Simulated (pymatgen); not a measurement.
# Which form of LiV₂O₅?

LiV₂O₅ is shown here in two structures: orthorhombic Pmmn with a = 3.622 Å, b = 11.489 Å and c = 4.727 Å, and monoclinic Pm with a = 4.914 Å, b = 3.568 Å, c = 11.607 Å and β = 90.1°; both cells were computed by DFT. Both patterns are computed, not measured: kinematic X-ray intensities for Co Kα₁ radiation (1.7890 Å) from 2° to 40°, with the atoms at rest and neutral spherical atoms. Lines under 0.5 % of the strongest are left out.

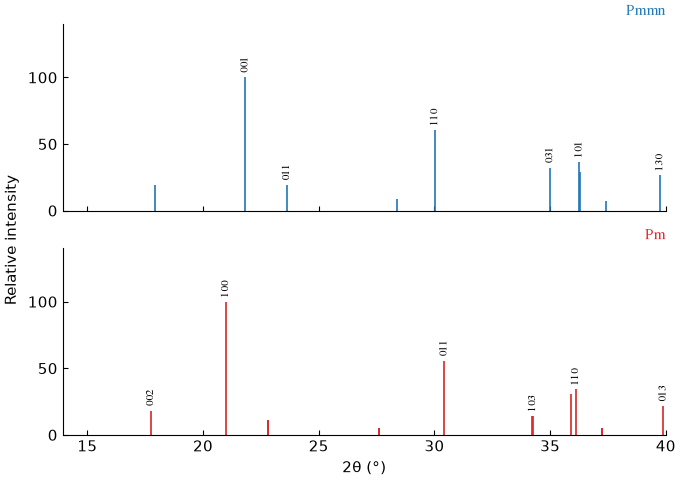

A line at 21.81° (100 %) points to Pmmn: Pm has none within 0.6° of it. A line at 20.98° (100 %) points to Pm: Pmmn has none within 0.6° of it. The Pmmn form takes 12.3 Å³ an atom, the Pm form 12.7 Å³. The simulation doesn't tell which of the two is stable.

Run times and hardware (pymatgen, X-ray powder pattern, LiV2O5): 2 runs, 1.5 to 1.6 s each, on 1 thread of Arm Neoverse V1, shared host.
